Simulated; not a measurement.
# C2H3 (doublet): PBE, BLYP, r2SCAN, B97M-V, PBE0, B3LYP, wB97M-V, B2PLYP over vertical spin and charge gaps, def2-QZVPP

How well do these functionals follow the top wave-function level for C2H3 (doublet) over vertical spin and charge gaps?

The runs use an electronic-structure code, Gaussian basis; def2-QZVPP, all electrons in the functionals, frozen cores in the correlation of double hybrids and RPA.

The runs, in order: PBE, BLYP, r2SCAN, B97M-V, PBE0, B3LYP, wB97M-V, B2PLYP, at charge 0, doublet; charge 0, quartet; charge 1, singlet; charge 1, triplet.

2 further runs of the same task are left out: 2 set aside as unsound or not needed.

## 1. What is computed

The geometry is a PBE0/def2-TZVP stationary point (not a proven minimum).

5 atoms, charge 0, spin multiplicity 2.

Atoms are counted from 1 here; the program's logs count them from 0.

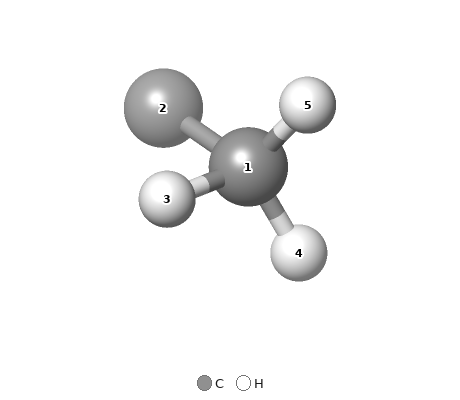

The structure; carbon grey, hydrogen white; atoms are numbered from 1 in the order of the file.

No dispersion term is added; B97M-V, wB97M-V hold VV10 nonlocal correlation. B3LYP takes the VWN-RPA correlation.

The geometry shown and the zero of energy belong to the point charge 0, doublet. The yardstick, UCCSD(T), and other wave-function levels (R restricted, U unrestricted, valence and pair active spaces) come from earlier runs.

## 2. PBE, charge 0, doublet

in.yaml reads:

```yaml
crystal:
  periodic: [false, false, false]
  atoms:
    - {symbol: C, position_ang: [-0.011769, 0.000000, 0.594637]}
    - {symbol: C, position_ang: [-0.025439, 0.000000, -0.833034]}
    - {symbol: H, position_ang: [1.109363, -0.000004, 0.611143]}
    - {symbol: H, position_ang: [-0.332990, 0.912927, 1.114803]}
    - {symbol: H, position_ang: [-0.332996, -0.912924, 1.114803]}
basis:
  gaussian: {orbitals: "def2-QZVPP.json"}
magnetization: {spin_polarized: true, initial_magnetization: 1}
hamiltonian: {xc: {name: PBE}}
output: {orbitals: {seedname: orbitals}}
```

Run with:

```console
$ dft run in.yaml --threads 1 --pin off --events-out ev --progress --plain --max-ram 2393MiB
```

What it wrote, shortened:

```text
Functional definition: PBE
  name "PBE"
  cite "Perdew, Burke & Ernzerhof, Phys. Rev. Lett. 77, 3865 (1996) doi:10.1103/PhysRevLett.77.3865"
  parent pbe
[...]
532 factors; their error is unknown
[...]
mean field -2115.54377630 eV, -77.7447998121 hartree, gradient 1.2e-5 eV, S^2 0.754358; 6 other end points of the search recorded, 0 dependent functions left out
reference -2115.54381341 eV, -77.7448011758 hartree; 8, 7 occupied and 196, 197 virtual orbitals, 532 factors
Total energy: -2115.54381341 eV, -77.7448011758 hartree
```

Run time: 9.5 s. Hardware: 1 thread of Arm Neoverse V2, shared host; peak memory 0.29 GiB.

From the report: ⟨S²⟩ of the determinant 0.754 (pure doublet: 0.75).

## 3. PBE, charge 0, quartet

Changes to in.yaml since step 2:

```diff
@@ -10,3 +10,3 @@
   gaussian: {orbitals: "def2-QZVPP.json"}
-magnetization: {spin_polarized: true, initial_magnetization: 1}
+magnetization: {spin_polarized: true, initial_magnetization: 3}
 hamiltonian: {xc: {name: PBE}}
```

Same command.

What it wrote, shortened:

```text
Functional definition: PBE
  name "PBE"
  cite "Perdew, Burke & Ernzerhof, Phys. Rev. Lett. 77, 3865 (1996) doi:10.1103/PhysRevLett.77.3865"
  parent pbe
[...]
532 factors; their error is unknown
[...]
mean field -2113.78570407 eV, -77.6801918491 hartree, gradient 4.6e-5 eV, S^2 3.753479; 0 other end points of the search recorded, 0 dependent functions left out
reference -2113.78574551 eV, -77.6801933721 hartree; 9, 6 occupied and 195, 198 virtual orbitals, 532 factors
Total energy: -2113.78574551 eV, -77.6801933721 hartree
```

Wall time 3.2 s (1 thread of Arm Neoverse V2, shared host); peak memory 0.27 GiB.

From the report: ⟨S²⟩ of the determinant 3.753 (pure quartet: 3.75).

From charge 0, doublet: +1.758 eV.

## 4. PBE, charge 1, singlet

Changes to in.yaml since step 3:

```diff
@@ -10,3 +10,4 @@
   gaussian: {orbitals: "def2-QZVPP.json"}
-magnetization: {spin_polarized: true, initial_magnetization: 3}
+total_charge: 1
+magnetization: {spin_polarized: true, initial_magnetization: 0}
 hamiltonian: {xc: {name: PBE}}
```

Same command.

What it wrote, shortened:

```text
Functional definition: PBE
  name "PBE"
  cite "Perdew, Burke & Ernzerhof, Phys. Rev. Lett. 77, 3865 (1996) doi:10.1103/PhysRevLett.77.3865"
  parent pbe
[...]
532 factors; their error is unknown
[...]
mean field -2106.84774243 eV, -77.4252264615 hartree, gradient 1.4e-5 eV, S^2 0.000000; 2 other end points of the search recorded, 0 dependent functions left out
reference -2106.84777545 eV, -77.4252276750 hartree; 7, 7 occupied and 197, 197 virtual orbitals, 532 factors
Total energy: -2106.84777545 eV, -77.4252276750 hartree
```

It took 7.5 s on 1 thread of Arm Neoverse V2, shared host; peak memory 0.33 GiB.

From the report: ⟨S²⟩ of the determinant 0.000 (pure singlet: 0.00).

From charge 0, doublet: +8.696 eV.

## 5. PBE, charge 1, triplet

Changes to in.yaml since step 4:

```diff
@@ -11,3 +11,3 @@
 total_charge: 1
-magnetization: {spin_polarized: true, initial_magnetization: 0}
+magnetization: {spin_polarized: true, initial_magnetization: 2}
 hamiltonian: {xc: {name: PBE}}
```

Launched as before.

What it wrote, shortened:

```text
Functional definition: PBE
  name "PBE"
  cite "Perdew, Burke & Ernzerhof, Phys. Rev. Lett. 77, 3865 (1996) doi:10.1103/PhysRevLett.77.3865"
  parent pbe
[...]
532 factors; their error is unknown
[...]
mean field -2105.13989917 eV, -77.3624643795 hartree, gradient 2.6e-5 eV, S^2 2.008933; 4 other end points of the search recorded, 0 dependent functions left out
reference -2105.13993703 eV, -77.3624657708 hartree; 8, 6 occupied and 196, 198 virtual orbitals, 532 factors
Total energy: -2105.13993703 eV, -77.3624657708 hartree
```

Wall time 7 s (1 thread of Arm Neoverse V2, shared host); peak memory 0.29 GiB.

From the report: ⟨S²⟩ of the determinant 2.009 (pure triplet: 2.00).

From charge 0, doublet: +10.404 eV.

## 6. BLYP, charge 0, doublet

Changes to in.yaml since step 5:

```diff
@@ -10,5 +10,3 @@
   gaussian: {orbitals: "def2-QZVPP.json"}
-total_charge: 1
-magnetization: {spin_polarized: true, initial_magnetization: 2}
-hamiltonian: {xc: {name: PBE}}
-output: {orbitals: {seedname: orbitals}}
+magnetization: {spin_polarized: true, initial_magnetization: 1}
+hamiltonian: {xc: {name: BLYP}}
```

Same command.

What it wrote, shortened:

```text
Functional definition: BLYP
  name "BLYP"
  cite "Becke, Phys. Rev. A 38, 3098 (1988) doi:10.1103/PhysRevA.38.3098"
  cite "Lee, Yang & Parr, Phys. Rev. B 37, 785 (1988) doi:10.1103/PhysRevB.37.785"
[...]
532 factors; their error is unknown
[...]
mean field -2117.71879648 eV, -77.8247303292 hartree, gradient 9.1e-6 eV, S^2 0.753683; 6 other end points of the search recorded, 0 dependent functions left out
reference -2117.71907884 eV, -77.8247407057 hartree; 8, 7 occupied and 196, 197 virtual orbitals, 532 factors
Total energy: -2117.71907884 eV, -77.8247407057 hartree
```

It took 8 s on 1 thread of Arm Neoverse V2, shared host; peak memory 0.29 GiB.

From the report: ⟨S²⟩ of the determinant 0.754 (pure doublet: 0.75).

## 7. BLYP, charge 0, quartet

Changes to in.yaml since step 6:

```diff
@@ -10,3 +10,3 @@
   gaussian: {orbitals: "def2-QZVPP.json"}
-magnetization: {spin_polarized: true, initial_magnetization: 1}
+magnetization: {spin_polarized: true, initial_magnetization: 3}
 hamiltonian: {xc: {name: BLYP}}
```

Launched as before.

What it wrote, shortened:

```text
Functional definition: BLYP
  name "BLYP"
  cite "Becke, Phys. Rev. A 38, 3098 (1988) doi:10.1103/PhysRevA.38.3098"
  cite "Lee, Yang & Parr, Phys. Rev. B 37, 785 (1988) doi:10.1103/PhysRevB.37.785"
[...]
532 factors; their error is unknown
[...]
mean field -2115.65628635 eV, -77.7489344799 hartree, gradient 5.0e-5 eV, S^2 3.753436; 0 other end points of the search recorded, 0 dependent functions left out
reference -2115.65657628 eV, -77.7489451347 hartree; 9, 6 occupied and 195, 198 virtual orbitals, 532 factors
Total energy: -2115.65657628 eV, -77.7489451347 hartree
```

It took 3.4 s on 1 thread of Arm Neoverse V2, shared host; peak memory 0.27 GiB.

From the report: ⟨S²⟩ of the determinant 3.753 (pure quartet: 3.75).

From charge 0, doublet: +2.063 eV.

## 8. BLYP, charge 1, singlet

Changes to in.yaml since step 7:

```diff
@@ -10,3 +10,4 @@
   gaussian: {orbitals: "def2-QZVPP.json"}
-magnetization: {spin_polarized: true, initial_magnetization: 3}
+total_charge: 1
+magnetization: {spin_polarized: true, initial_magnetization: 0}
 hamiltonian: {xc: {name: BLYP}}
```

Launched as before.

What it wrote, shortened:

```text
Functional definition: BLYP
  name "BLYP"
  cite "Becke, Phys. Rev. A 38, 3098 (1988) doi:10.1103/PhysRevA.38.3098"
  cite "Lee, Yang & Parr, Phys. Rev. B 37, 785 (1988) doi:10.1103/PhysRevB.37.785"
[...]
532 factors; their error is unknown
[...]
mean field -2109.12294720 eV, -77.5088386948 hartree, gradient 2.0e-5 eV, S^2 0.000000; 2 other end points of the search recorded, 0 dependent functions left out
reference -2109.12320549 eV, -77.5088481866 hartree; 7, 7 occupied and 197, 197 virtual orbitals, 532 factors
Total energy: -2109.12320549 eV, -77.5088481866 hartree
```

Wall time 7.5 s (1 thread of Arm Neoverse V2, shared host); peak memory 0.33 GiB.

From the report: ⟨S²⟩ of the determinant 0.000 (pure singlet: 0.00).

From charge 0, doublet: +8.596 eV.

## 9. BLYP, charge 1, triplet

Changes to in.yaml since step 8:

```diff
@@ -11,3 +11,3 @@
 total_charge: 1
-magnetization: {spin_polarized: true, initial_magnetization: 0}
+magnetization: {spin_polarized: true, initial_magnetization: 2}
 hamiltonian: {xc: {name: BLYP}}
```

Launched as before.

What it wrote, shortened:

```text
Functional definition: BLYP
  name "BLYP"
  cite "Becke, Phys. Rev. A 38, 3098 (1988) doi:10.1103/PhysRevA.38.3098"
  cite "Lee, Yang & Parr, Phys. Rev. B 37, 785 (1988) doi:10.1103/PhysRevB.37.785"
[...]
532 factors; their error is unknown
[...]
mean field -2107.27010031 eV, -77.4407478275 hartree, gradient 1.8e-5 eV, S^2 2.005890; 4 other end points of the search recorded, 0 dependent functions left out
reference -2107.27036296 eV, -77.4407574798 hartree; 8, 6 occupied and 196, 198 virtual orbitals, 532 factors
Total energy: -2107.27036296 eV, -77.4407574798 hartree
```

Wall time 8 s (1 thread of Arm Neoverse V2, shared host); peak memory 0.29 GiB.

From the report: ⟨S²⟩ of the determinant 2.006 (pure triplet: 2.00).

From charge 0, doublet: +10.449 eV.

## 10. r2SCAN, charge 0, doublet

Changes to in.yaml since step 9:

```diff
@@ -10,4 +10,3 @@
   gaussian: {orbitals: "def2-QZVPP.json"}
-total_charge: 1
-magnetization: {spin_polarized: true, initial_magnetization: 2}
-hamiltonian: {xc: {name: BLYP}}
+magnetization: {spin_polarized: true, initial_magnetization: 1}
+hamiltonian: {xc: {name: r2SCAN}}
```

Launched as before.

What it wrote, shortened:

```text
Functional definition: r2SCAN
  name "r2SCAN"
  cite "Furness, Kaplan, Ning, Perdew & Sun, J. Phys. Chem. Lett. 11, 8208 (2020) doi:10.1021/acs.jpclett.0c02405"
  cite "Furness, Kaplan, Ning, Perdew & Sun, J. Phys. Chem. Lett. 11, 9248 (2020) doi:10.1021/acs.jpclett.0c03077"
  parent r2scan
[...]
532 factors; their error is unknown
[...]
mean field -2117.21078951 eV, -77.8060614175 hartree, gradient 2.4e-5 eV, S^2 0.764517; 7 other end points of the search recorded, 0 dependent functions left out
reference -2117.21080385 eV, -77.8060619445 hartree; 8, 7 occupied and 196, 197 virtual orbitals, 532 factors
Total energy: -2117.21080385 eV, -77.8060619445 hartree
```

Wall time 31 s (1 thread of Arm Neoverse V2, shared host); peak memory 0.39 GiB.

From the report: ⟨S²⟩ of the determinant 0.765 (pure doublet: 0.75).

## 11. r2SCAN, charge 0, quartet

Changes to in.yaml since step 10:

```diff
@@ -10,3 +10,3 @@
   gaussian: {orbitals: "def2-QZVPP.json"}
-magnetization: {spin_polarized: true, initial_magnetization: 1}
+magnetization: {spin_polarized: true, initial_magnetization: 3}
 hamiltonian: {xc: {name: r2SCAN}}
```

Launched as before.

What it wrote, shortened:

```text
Functional definition: r2SCAN
  name "r2SCAN"
  cite "Furness, Kaplan, Ning, Perdew & Sun, J. Phys. Chem. Lett. 11, 8208 (2020) doi:10.1021/acs.jpclett.0c02405"
  cite "Furness, Kaplan, Ning, Perdew & Sun, J. Phys. Chem. Lett. 11, 9248 (2020) doi:10.1021/acs.jpclett.0c03077"
  parent r2scan
[...]
532 factors; their error is unknown
[...]
mean field -2115.79153996 eV, -77.7539049584 hartree, gradient 7.4e-5 eV, S^2 3.757027; 0 other end points of the search recorded, 0 dependent functions left out
reference -2115.79155511 eV, -77.7539055154 hartree; 9, 6 occupied and 195, 198 virtual orbitals, 532 factors
Total energy: -2115.79155511 eV, -77.7539055154 hartree
```

Wall time 6 s (1 thread of Arm Neoverse V2, shared host); peak memory 0.3 GiB.

From the report: ⟨S²⟩ of the determinant 3.757 (pure quartet: 3.75).

From charge 0, doublet: +1.419 eV.

## 12. r2SCAN, charge 1, singlet

Changes to in.yaml since step 11:

```diff
@@ -10,3 +10,4 @@
   gaussian: {orbitals: "def2-QZVPP.json"}
-magnetization: {spin_polarized: true, initial_magnetization: 3}
+total_charge: 1
+magnetization: {spin_polarized: true, initial_magnetization: 0}
 hamiltonian: {xc: {name: r2SCAN}}
```

The command is unchanged.

What it wrote, shortened:

```text
Functional definition: r2SCAN
  name "r2SCAN"
  cite "Furness, Kaplan, Ning, Perdew & Sun, J. Phys. Chem. Lett. 11, 8208 (2020) doi:10.1021/acs.jpclett.0c02405"
  cite "Furness, Kaplan, Ning, Perdew & Sun, J. Phys. Chem. Lett. 11, 9248 (2020) doi:10.1021/acs.jpclett.0c03077"
  parent r2scan
[...]
532 factors; their error is unknown
[...]
mean field -2108.33236682 eV, -77.4797854016 hartree, gradient 1.5e-5 eV, S^2 0.106034; 5 other end points of the search recorded, 0 dependent functions left out
reference -2108.33237726 eV, -77.4797857854 hartree; 7, 7 occupied and 197, 197 virtual orbitals, 532 factors
Total energy: -2108.33237726 eV, -77.4797857854 hartree
```

Run time: 22 s. Hardware: 1 thread of Arm Neoverse V2, shared host; peak memory 0.4 GiB.

From the report: ⟨S²⟩ of the determinant 0.106 (pure singlet: 0.00).

From charge 0, doublet: +8.878 eV.

## 13. r2SCAN, charge 1, triplet

Changes to in.yaml since step 12:

```diff
@@ -11,3 +11,3 @@
 total_charge: 1
-magnetization: {spin_polarized: true, initial_magnetization: 0}
+magnetization: {spin_polarized: true, initial_magnetization: 2}
 hamiltonian: {xc: {name: r2SCAN}}
```

Same command.

What it wrote, shortened:

```text
Functional definition: r2SCAN
  name "r2SCAN"
  cite "Furness, Kaplan, Ning, Perdew & Sun, J. Phys. Chem. Lett. 11, 8208 (2020) doi:10.1021/acs.jpclett.0c02405"
  cite "Furness, Kaplan, Ning, Perdew & Sun, J. Phys. Chem. Lett. 11, 9248 (2020) doi:10.1021/acs.jpclett.0c03077"
  parent r2scan
[...]
532 factors; their error is unknown
[...]
mean field -2106.97942127 eV, -77.4300655698 hartree, gradient 4.2e-6 eV, S^2 2.010874; 4 other end points of the search recorded, 0 dependent functions left out
reference -2106.97943312 eV, -77.4300660052 hartree; 8, 6 occupied and 196, 198 virtual orbitals, 532 factors
Total energy: -2106.97943312 eV, -77.4300660052 hartree
```

Run time: 14 s. Hardware: 1 thread of Arm Neoverse V2, shared host; peak memory 0.33 GiB.

From the report: ⟨S²⟩ of the determinant 2.011 (pure triplet: 2.00).

From charge 0, doublet: +10.231 eV.

## 14. B97M-V, charge 0, doublet

Changes to in.yaml since step 13:

```diff
@@ -10,4 +10,3 @@
   gaussian: {orbitals: "def2-QZVPP.json"}
-total_charge: 1
-magnetization: {spin_polarized: true, initial_magnetization: 2}
-hamiltonian: {xc: {name: r2SCAN}}
+magnetization: {spin_polarized: true, initial_magnetization: 1}
+hamiltonian: {xc: {name: B97M-V}}
```

Same command.

What it wrote, shortened:

```text
Functional definition: B97M-V
  name "B97M-V"
  cite "Mardirossian & Head-Gordon, J. Chem. Phys. 142, 074111 (2015) doi:10.1063/1.4907719"
  cite "Becke, J. Chem. Phys. 107, 8554 (1997) doi:10.1063/1.475007"
  cite "Vydrov & Van Voorhis, J. Chem. Phys. 133, 244103 (2010) doi:10.1063/1.3521275"
  # Of w^i u^j: cxij and so on, Table III.
[...]
  gx(w, u) = cx00 + cx01*u + cx02*u^2 + (cx10 + cx11*u)*w
[...]
  gos(w, u) = cos00 + cos01*u + cos03*u^3 + cos10*w + cos32*w^3*u^2
[...]
      + integral(e_c_pw_mod_opposite_spin*gos(b97_w_opposite, b97_u_opposite)) + vv10(b, c)
532 factors; their error is unknown
[...]
mean field -2118.71652422 eV, -77.8613961473 hartree, gradient 4.9e-6 eV, S^2 0.755905; 6 other end points of the search recorded, 0 dependent functions left out
reference -2118.71657997 eV, -77.8613981961 hartree; 8, 7 occupied and 196, 197 virtual orbitals, 532 factors
Total energy: -2118.71657997 eV, -77.8613981961 hartree
```

It took 36 s on 1 thread of Arm Neoverse V2, shared host; peak memory 0.45 GiB.

From the report: ⟨S²⟩ of the determinant 0.756 (pure doublet: 0.75).

[end of part 1 of 3]
